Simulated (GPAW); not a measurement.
**Ni: density, localisation and related maps**

Input

```
from ase.dft.bandgap import bandgap
from ase.io import read, write
from ase.units import Bohr, GPa
from gpaw import GPAW, PW
from gpaw.elf import elf_from_dft_calculation

atoms = read('Ni.xyz')
atoms.set_initial_magnetic_moments([1.0])

calc = GPAW(mode=PW(600),
            xc='PBE',
            kpts={'size': (13, 13, 13), 'gamma': True},
            occupations={'name': 'methfessel-paxton', 'order': 0, 'width': 0.016},
            nbands=17,
            convergence={'density': 1e-05, 'energy': 1e-05},
            maxiter=150,
            txt='gpaw.txt')
atoms.calc = calc
energy = atoms.get_potential_energy()
forces = atoms.get_forces()
stress = atoms.get_stress()
calc.write('gs.gpw')
write('result.traj', atoms)
print(f'Energy: {energy:.6f} eV')
print('Forces (eV/A):')
print(forces.round(4))
print('Stress (GPa):', (stress / GPa).round(3))
print('Moments:', calc.get_magnetic_moments().round(3))
print('Fermi level:', round(calc.get_fermi_level(), 4), 'eV')
print(f'Gap: {bandgap(calc)[0]:.4f} eV, direct: {bandgap(calc, direct=True)[0]:.4f} eV')

# fields on the real-space grid
write('density.cube', atoms, data=calc.get_pseudo_density() * Bohr**3)
write('potential.cube', atoms, data=calc.get_electrostatic_potential())
write('spin.cube', atoms, data=(calc.get_pseudo_density(spin=0) - calc.get_pseudo_density(spin=1)) * Bohr**3)
write('elf.cube', atoms, data=elf_from_dft_calculation(calc).data)
```

Command:

```sh
OMP_NUM_THREADS=1 python run.py
```

Below, planes, directions and counts refer to the conventional cell (a = 3.48 Å, b = 3.48 Å, c = 3.48 Å, α = 90.00°, β = 90.00°, γ = 90.00°).

Space group Fm-3m; a structure from a database of computed crystals, not necessarily the ambient phase; computed pressure about 10 GPa in this cell; spin-polarised.

Theory: GPAW 26.7.0, Kohn-Sham DFT of a periodic cell, PBE, GPAW PAW data sets (gpaw-data 1.2.1).

In a PAW calculation such maps are meaningful between the atoms, not at the nuclei.

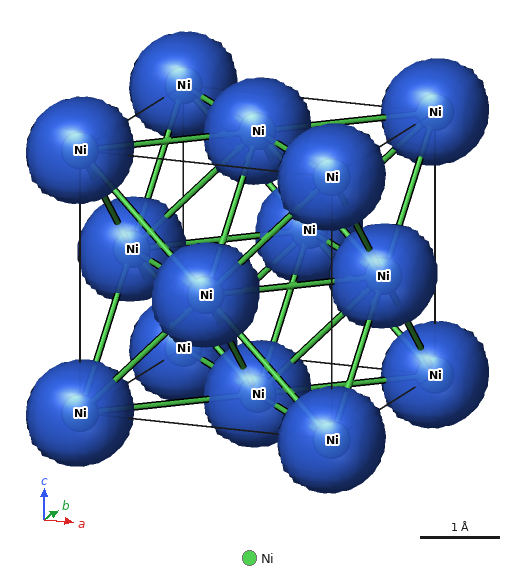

Figure 1. Isosurface of the spin density (up minus down) at +0.1 e/Å³ (blue), seen slightly off an axis. Sticks mark near contacts.

### Which atoms carry the moments, and with what signs?

The spin density sits on Ni: +0.7 μB (×4) in one cell of 4 atoms: parallel moments, as they must be, since the calculation's own cell holds one magnetic site. The cell of the calculation (1 atoms) carries 0.6 μB of net spin moment.

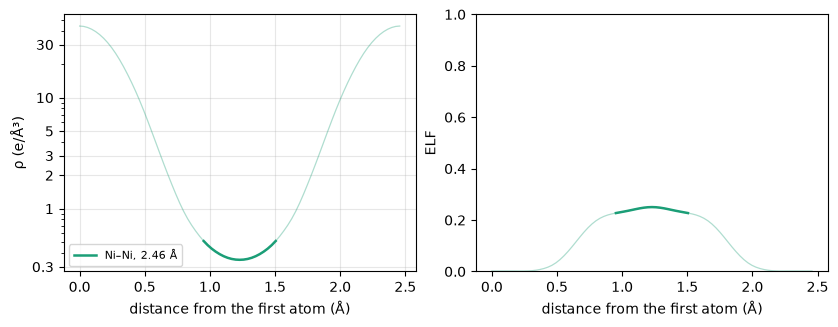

Figure 2. Valence pseudo-density and ELF along straight lines between neighbouring atoms. Thin, pale parts lie inside the atomic spheres.

### What can be read from the curves?

Ni–Ni (2.46 Å): the density is about 0.35 e/Å³ at the midpoint; the ELF is about 0.25 at the midpoint: no shared electron pair shows on this line.

Run time: the PBE single point behind this took 17 s of wall time on one thread of Intel Xeon Platinum 8488C (Sapphire Rapids). The host was shared with other jobs.
